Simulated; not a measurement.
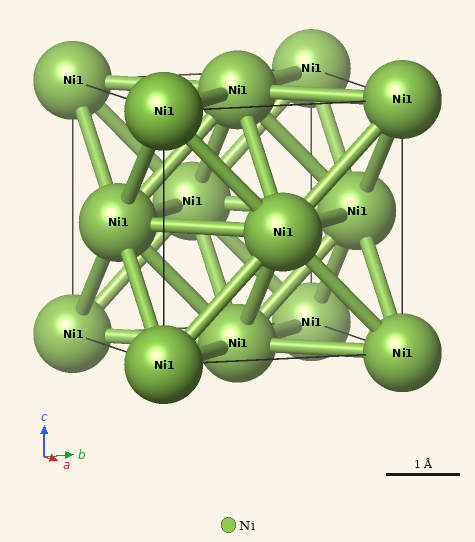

*The input geometry (ball-and-stick view of the cell 4 times as large as that of the calculation, set on its symmetry axes, seen slightly off an axis; atoms are numbered from 1 in the order of the input). An atom can appear more than once, as a periodic image.*

Near neighbours in the periodic cell (some may lie outside the picture): Ni has 12 Ni at 2.49 Å.

Geometry relaxation, with input and output: Ni (part 1 of 2)

System: Ni (Fm-3m, 1 atom in the cell).
Method: DFT PBE+D3(BJ), scalar-relativistic, plane waves, PAW, spin-polarised.

The structure derives from an entry of the Crystallography Open Database. It belongs to a series of runs on one base structure; here: relaxed again under DFT PBE+D3(BJ), scalar-relativistic, plane waves, PAW. Figures and captions count atoms from 1; the log counts them from 0 in places.

What the program printed
```
Engine: dft, aarch64-unknown-linux-gnu
Pseudopotentials: kind: paw
Pseudopotential: Ni, paw, valence charge 18, recommended cutoff 420 eV (normal), Ni.paw
Functional definition: PBE
  parameter kappa = 0.804
  parameter beta = 0.06672455060314922
  exchange = pbe_x(kappa = kappa, mu = beta*pi^2/3)
  correlation = pbe_c(beta = beta)
Crystal: 1 atoms, lattice volume = 10.889 Å³
Basis set: ecut = 420 eV, 181 PW (Γ), exchange–correlation on 36×36×36 points (8 copies of the dense FFT grid, shifted against one another)
Bands: 14, of which v1, the nominal top of the filled ones, is band 9 counted from 1 (8 counted from 0)
Symmetry: 48 space group operations
Space group: Fm-3m (ITA 225), of the structure as read, at distance tolerance 2.2e-5 Å
Magnetic group: BNS 225.116 (UNI 1618), of the structure as read, at distance tolerance 2.2e-5 Å
k-points: 256 of 8000
Non-local potential: Ni, projectors of the file, l = 0: 3, l = 1: 2, l = 2: 3, l = 3: 1
PAW form: soft (Blöchl's): semilocal exchange-correlation on the pseudo side does not see the compensation charge
PAW one-centre angular grid: Ni, 590 points (default); XC on 64 Gauss nodes
Initial density: superposition of atomic densities (chi_scale 0.1, normalization cell)
Starting moments: Σ|m| = 0.75 μB on 1 of 1 site
Initial wavefunctions: pseudopotential atomic-orbital guess
Functional: x = pbe(κ = 0.804, μ = 0.2195149727645171), c = pbe(β = 0.06672455060314922)
SCF iter   1: F=—  HF=-5839.457378 eV  |F-HF|=—  |Δ(HF+E_count)|=         —  Δρ=7.61e-2 (↑2.55e-2 ↓7.61e-2)  dr2=6.74e-1  dr2_m=6.59e-2  M=0.769 μB ∫|m|=0.820 μB  β_m=0.30  ethr=3.10e-3  ⟨swp⟩=5.3  Hψ=37780  notcnv=0
Mixer restart at iter 1: flushing history
preconditioner: auto → none  [metal: Δε(μ)=0.005 eV  Ē_g=15.838 eV  σ=0.100 eV  W_gap=0.03  n_scr=0 (ndim 8)  ℏωp=35.6 eV  f_vac=0.000  D(μ)=1.78/eV (n_scr^D=26)]
SCF iter   2: F=—  HF=-5839.329099 eV  |F-HF|=—  |Δ(HF+E_count)|=   1.28e-1  Δρ=5.09e-2 (↑5.09e-2 ↓2.65e-2)  dr2=2.92e-1  dr2_m=2.01e-2  M=0.725 μB ∫|m|=0.788 μB  β_m=0.25  ethr=3.10e-3  ⟨swp⟩=2.6  Hψ=15144  notcnv=0  defer=268
SCF iter   3: F=—  HF=-5839.515741 eV  |F-HF|=—  |Δ(HF+E_count)|=         —  Δρ=2.49e-2 (↑2.49e-2 ↓1.07e-2)  dr2=2.73e-2  dr2_m=1.85e-2  M=0.730 μB ∫|m|=0.799 μB  β_m=0.25  ethr=1.62e-3  ⟨swp⟩=2.5  Hψ=12159  notcnv=0  defer=270
Mixer restart at iter 3: flushing history
SCF iter   4: F=—  HF=-5839.738703 eV  |F-HF|=—  |Δ(HF+E_count)|=   2.23e-1  Δρ=1.60e-2 (↑1.60e-2 ↓8.44e-3)  dr2=1.68e-2  dr2_m=6.20e-3  M=0.709 μB ∫|m|=0.782 μB  β_m=0.53  ethr=1.52e-4  ⟨swp⟩=2.6  Hψ=12471  notcnv=0  defer=271
SCF iter   5: F=—  HF=-5840.130035 eV  |F-HF|=—  |Δ(HF+E_count)|=   3.91e-1  Δρ=1.11e-2 (↑4.83e-3 ↓1.11e-2)  dr2=1.61e-2  dr2_m=1.58e-3  M=0.658 μB ∫|m|=0.744 μB  β_m=0.52  ethr=9.35e-5  ⟨swp⟩=2.1  Hψ=14205  notcnv=0  defer=276
SCF iter   6: F=-5840.103825 eV  HF=-5840.217298 eV  |F-HF|=1.13e-1  |Δ(HF+E_count)|=   8.73e-2  Δρ=2.17e-2 (↑2.02e-2 ↓2.17e-2)  dr2=1.01e-1  dr2_m=7.92e-5  M=0.651 μB ∫|m|=0.744 μB  β_m=0.76  ethr=8.94e-5  ⟨swp⟩=2.0  Hψ=17103  notcnv=0  defer=283
SCF iter   7: F=-5840.186305 eV  HF=-5840.188479 eV  |F-HF|=2.17e-3  |Δ(HF+E_count)|=   2.88e-2  Δρ=4.97e-3 (↑1.72e-3 ↓4.97e-3)  dr2=2.71e-3  dr2_m=2.98e-4  M=0.638 μB ∫|m|=0.730 μB  β_m=0.59  ethr=8.94e-5  ⟨swp⟩=2.0  Hψ=14904  notcnv=0  defer=292
SCF iter   8: F=-5840.187953 eV  HF=-5840.187871 eV  |F-HF|=8.18e-5  |Δ(HF+E_count)|=   6.08e-4  Δρ=1.79e-3 (↑5.04e-4 ↓1.79e-3)  dr2=3.04e-4  dr2_m=5.07e-5  M=0.639 μB ∫|m|=0.731 μB  β_m=0.79  ethr=1.51e-5  ⟨swp⟩=1.0  Hψ=8511  notcnv=0  defer=293
SCF iter   9: F=-5840.188119 eV  HF=-5840.188119 eV  |F-HF|=4.53e-7  |Δ(HF+E_count)|=   2.49e-4  Δρ=6.92e-5 (↑6.92e-5 ↓5.27e-5)  dr2=8.50e-7  dr2_m=1.76e-8  M=0.638 μB ∫|m|=0.730 μB  β_m=0.74  ethr=1.69e-6  ⟨swp⟩=2.1  Hψ=9550  notcnv=0  defer=293
SCF iter  10: F=-5840.188120 eV  HF=-5840.188120 eV  |F-HF|=2.64e-8  |Δ(HF+E_count)|=   2.62e-7  Δρ=3.61e-5 (↑1.79e-5 ↓3.61e-5)  dr2=1.89e-7  dr2_m=1.18e-8  M=0.638 μB ∫|m|=0.730 μB  β_m=0.87  ethr=4.72e-9  ⟨swp⟩=2.3  Hψ=10335  notcnv=0  defer=293
SCF iter  11: F=-5840.188120 eV  HF=-5840.188120 eV  |F-HF|=8.30e-9  |Δ(HF+E_count)|=   1.14e-7  Δρ=9.50e-6 (↑4.07e-6 ↓9.50e-6)  dr2=8.08e-9  dr2_m=9.38e-10  M=0.638 μB ∫|m|=0.730 μB  β_m=0.75  ethr=1.05e-9  ⟨swp⟩=2.3  Hψ=9665  notcnv=0  defer=292
SCF iter  12: F=-5840.188120 eV  HF=-5840.188120 eV  |F-HF|=1.09e-11  |Δ(HF+E_count)|=   1.37e-9  Δρ=4.38e-7 (↑3.89e-7 ↓4.38e-7)  dr2=2.95e-11  dr2_m=5.93e-12  M=0.638 μB ∫|m|=0.730 μB  ethr=4.49e-11  ⟨swp⟩=4.4  Hψ=25399  notcnv=0
at 1 of the mixer's solves, the last at iteration 5, it left a direction of its history that read negative out of its fit and stepped the other way along it
SCF 1 converged in 12 iterations: F = -5840.188120 eV  dr2 = 2.95e-11
  greatest PAW one-centre occupation: 1.001 electrons in one spin orbital (limit 2), on the Ni atom at site 0 (counted from 0), in its partial waves of l = 1
relax step   1: F+E_penalty+E_count = -5840.18811978 eV  Δ(F+E_penalty+E_count) = +0.000e0 eV  max|allowed force component| = 0.000e0 eV/Å  Δτ_max = 0.0000 Å  P = -6.925 GPa  Ω = 10.889 Å³  (12 SCF iters, dr2 threshold 1.00e-7 eV, accepted)
Crystal: 1 atoms, lattice volume = 10.703 Å³
Initial density: handed on by an earlier stage of this run
Starting moments: Σ|m| = 0.75 μB on 1 of 1 site; this step starts from the density that it was given
Initial wavefunctions: those handed on with the density
iter 1 solved again at ethr=1.37e-5 eV; its pass at ethr=3.10e-3 eV (dr2=2.46e-3 eV) is discarded
SCF iter   1: F=—  HF=-5840.194692 eV  |F-HF|=—  |Δ(HF+E_count)|=         —  Δρ=3.45e-3 (↑2.64e-3 ↓3.45e-3)  dr2=2.35e-3  dr2_m=1.71e-5  M=0.641 μB ∫|m|=0.730 μB  β_m=0.65  ethr=1.37e-5  ⟨swp⟩=2.0  Hψ=44144  notcnv=0
preconditioner: auto → none  [metal: Δε(μ)=0.003 eV  Ē_g=16.911 eV  σ=0.100 eV  W_gap=0.01  n_scr=0 (ndim 8)  ℏωp=35.9 eV  f_vac=0.000  D(μ)=1.65/eV (n_scr^D=26)]
SCF iter   2: F=—  HF=-5840.195895 eV  |F-HF|=—  |Δ(HF+E_count)|=   1.20e-3  Δρ=5.48e-3 (↑4.88e-3 ↓5.48e-3)  dr2=5.96e-3  dr2_m=1.19e-5  M=0.637 μB ∫|m|=0.727 μB  β_m=0.27  ethr=1.31e-5  ⟨swp⟩=2.1  Hψ=13452  notcnv=0  recentre
SCF iter   3: F=—  HF=-5840.193986 eV  |F-HF|=—  |Δ(HF+E_count)|=   1.91e-3  Δρ=2.30e-4 (↑1.74e-4 ↓2.30e-4)  dr2=7.65e-6  dr2_m=8.79e-7  M=0.639 μB ∫|m|=0.729 μB  β_m=0.45  ethr=1.31e-5  ⟨swp⟩=2.2  Hψ=10764  notcnv=0
SCF iter   4: F=—  HF=-5840.194182 eV  |F-HF|=—  |Δ(HF+E_count)|=   1.96e-4  Δρ=3.78e-4 (↑1.25e-4 ↓3.78e-4)  dr2=1.45e-5  dr2_m=2.13e-6  M=0.638 μB ∫|m|=0.728 μB  β_m=0.73  ethr=4.25e-8  ⟨swp⟩=2.0  Hψ=12712  notcnv=0
SCF iter   5: F=—  HF=-5840.194276 eV  |F-HF|=—  |Δ(HF+E_count)|=   9.32e-5  Δρ=5.39e-4 (↑2.30e-4 ↓5.39e-4)  dr2=3.62e-5  dr2_m=2.73e-6  M=0.637 μB ∫|m|=0.727 μB  β_m=0.22  ethr=4.25e-8  ⟨swp⟩=1.4  Hψ=8208  notcnv=0
SCF iter   6: F=—  HF=-5840.194293 eV  |F-HF|=—  |Δ(HF+E_count)|=   1.75e-5  Δρ=1.23e-4 (↑1.23e-4 ↓5.57e-5)  dr2=1.58e-6  dr2_m=2.82e-7  M=0.637 μB ∫|m|=0.727 μB  β_m=0.58  ethr=4.25e-8  ⟨swp⟩=2.6  Hψ=11744  notcnv=0
SCF iter   7: F=—  HF=-5840.194359 eV  |F-HF|=—  |Δ(HF+E_count)|=   6.58e-5  Δρ=2.85e-5 (↑2.85e-5 ↓1.06e-5)  dr2=8.65e-8  dr2_m=1.21e-8  M=0.636 μB ∫|m|=0.726 μB  β_m=0.79  ethr=8.75e-9  ⟨swp⟩=2.0  Hψ=11950  notcnv=0
SCF iter   8: F=—  HF=-5840.194360 eV  |F-HF|=—  |Δ(HF+E_count)|=   9.96e-7  Δρ=2.13e-5 (↑1.38e-5 ↓2.13e-5)  dr2=7.72e-8  dr2_m=1.81e-9  M=0.636 μB ∫|m|=0.726 μB  β_m=0.90  ethr=4.80e-10  ⟨swp⟩=2.0  Hψ=11946  notcnv=0
SCF iter   9: F=-5840.194360 eV  HF=-5840.194360 eV  |F-HF|=2.97e-9  |Δ(HF+E_count)|=   6.13e-8  Δρ=5.05e-6 (↑2.67e-6 ↓5.05e-6)  dr2=3.76e-9  dr2_m=1.70e-10  M=0.636 μB ∫|m|=0.726 μB  ethr=4.29e-10  ⟨swp⟩=2.9  Hψ=23990  notcnv=0
SCF 2 converged in 9 iterations: F = -5840.194360 eV  dr2 = 3.76e-9
relax step   2: F+E_penalty+E_count = -5840.19435986 eV  Δ(F+E_penalty+E_count) = -6.240e-3 eV  max|allowed force component| = 0.000e0 eV/Å  Δτ_max = 0.0000 Å  P = -3.630 GPa  Ω = 10.703 Å³  energy of the carried Pulay correction = +6.886e-5 eV  (9 SCF iters, dr2 threshold 1.00e-7 eV, accepted)
Crystal: 1 atoms, lattice volume = 10.505 Å³
iter 1 solved again at ethr=1.63e-5 eV; its pass at ethr=3.10e-3 eV (dr2=2.94e-3 eV) is discarded
SCF iter   1: F=—  HF=-5840.196901 eV  |F-HF|=—  |Δ(HF+E_count)|=         —  Δρ=3.92e-3 (↑2.91e-3 ↓3.92e-3)  dr2=2.89e-3  dr2_m=2.59e-5  M=0.639 μB ∫|m|=0.726 μB  β_m=0.65  ethr=1.63e-5  ⟨swp⟩=1.6  Hψ=44325  notcnv=0
preconditioner: auto → none  [metal: Δε(μ)=0.004 eV  Ē_g=17.139 eV  σ=0.100 eV  W_gap=0.02  n_scr=0 (ndim 8)  ℏωp=36.2 eV  f_vac=0.000  D(μ)=1.62/eV (n_scr^D=26)]
SCF iter   2: F=—  HF=-5840.198442 eV  |F-HF|=—  |Δ(HF+E_count)|=   1.54e-3  Δρ=6.22e-3 (↑5.48e-3 ↓6.22e-3)  dr2=7.44e-3  dr2_m=1.70e-5  M=0.635 μB ∫|m|=0.722 μB  β_m=0.27  ethr=1.61e-5  ⟨swp⟩=2.0  Hψ=13659  notcnv=0  recentre
SCF iter   3: F=—  HF=-5840.196053 eV  |F-HF|=—  |Δ(HF+E_count)|=   2.39e-3  Δρ=2.48e-4 (↑2.02e-4 ↓2.48e-4)  dr2=8.07e-6  dr2_m=1.12e-6  M=0.637 μB ∫|m|=0.724 μB  β_m=0.45  ethr=1.61e-5  ⟨swp⟩=2.2  Hψ=11447  notcnv=0
SCF iter   4: F=—  HF=-5840.196309 eV  |F-HF|=—  |Δ(HF+E_count)|=   2.57e-4  Δρ=4.06e-4 (↑1.26e-4 ↓4.06e-4)  dr2=1.52e-5  dr2_m=2.63e-6  M=0.635 μB ∫|m|=0.723 μB  β_m=0.72  ethr=4.48e-8  ⟨swp⟩=2.0  Hψ=12971  notcnv=0
SCF iter   5: F=—  HF=-5840.196434 eV  |F-HF|=—  |Δ(HF+E_count)|=   1.25e-4  Δρ=6.10e-4 (↑2.52e-4 ↓6.10e-4)  dr2=4.42e-5  dr2_m=3.63e-6  M=0.635 μB ∫|m|=0.722 μB  β_m=0.20  ethr=4.48e-8  ⟨swp⟩=1.7  Hψ=8758  notcnv=0  recentre
SCF iter   6: F=—  HF=-5840.196407 eV  |F-HF|=—  |Δ(HF+E_count)|=   2.66e-5  Δρ=1.46e-4 (↑1.46e-4 ↓7.41e-5)  dr2=2.20e-6  dr2_m=4.37e-7  M=0.635 μB ∫|m|=0.722 μB  β_m=0.55  ethr=4.48e-8  ⟨swp⟩=2.1  Hψ=9883  notcnv=0
SCF iter   7: F=—  HF=-5840.196538 eV  |F-HF|=—  |Δ(HF+E_count)|=   1.30e-4  Δρ=3.98e-5 (↑3.98e-5 ↓1.58e-5)  dr2=1.47e-7  dr2_m=2.89e-8  M=0.633 μB ∫|m|=0.721 μB  β_m=0.72  ethr=1.22e-8  ⟨swp⟩=2.0  Hψ=11956  notcnv=0
SCF iter   8: F=—  HF=-5840.196542 eV  |F-HF|=—  |Δ(HF+E_count)|=   4.46e-6  Δρ=2.54e-5 (↑1.83e-5 ↓2.54e-5)  dr2=1.15e-7  dr2_m=1.72e-9  M=0.633 μB ∫|m|=0.720 μB  β_m=0.86  ethr=8.15e-10  ⟨swp⟩=2.0  Hψ=12006  notcnv=0
SCF iter   9: F=—  HF=-5840.196542 eV  |F-HF|=—  |Δ(HF+E_count)|=   3.89e-8  Δρ=2.92e-6 (↑1.46e-6 ↓2.92e-6)  dr2=1.17e-9  dr2_m=6.52e-11  M=0.633 μB ∫|m|=0.720 μB  β_m=0.93  ethr=6.37e-10  ⟨swp⟩=2.1  Hψ=9488  notcnv=0
SCF iter  10: F=-5840.196542 eV  HF=-5840.196542 eV  |F-HF|=1.39e-10  |Δ(HF+E_count)|=   1.35e-9  Δρ=1.07e-6 (↑6.30e-7 ↓1.07e-6)  dr2=1.71e-10  dr2_m=5.41e-12  M=0.633 μB ∫|m|=0.720 μB  ethr=6.49e-12  ⟨swp⟩=1.6  Hψ=21154  notcnv=0
SCF 3 converged in 10 iterations: F = -5840.196542 eV  dr2 = 1.71e-10
relax step   3: F+E_penalty+E_count = -5840.19654241 eV  Δ(F+E_penalty+E_count) = -2.183e-3 eV  max|allowed force component| = 0.000e0 eV/Å  Δτ_max = 0.0000 Å  P = +0.293 GPa  Ω = 10.505 Å³  energy of the carried Pulay correction = +1.434e-4 eV  (10 SCF iters, dr2 threshold 1.00e-7 eV, accepted)
Crystal: 1 atoms, lattice volume = 10.519 Å³
iter 1 solved again at ethr=8.88e-8 eV; its pass at ethr=3.10e-3 eV (dr2=1.60e-5 eV) is discarded
```

A run of the PBE+D3(BJ) cell relaxation behind this took 43 s of wall time on one thread of Arm Neoverse V1, with a peak memory of 0.35 GiB. Command: `dft run input.yaml --threads 1 --pin off --max-ram 2560MiB --backend cpu --events-out ev --progress --plain --runs-dir out`. The host was shared, and the program was a development build.
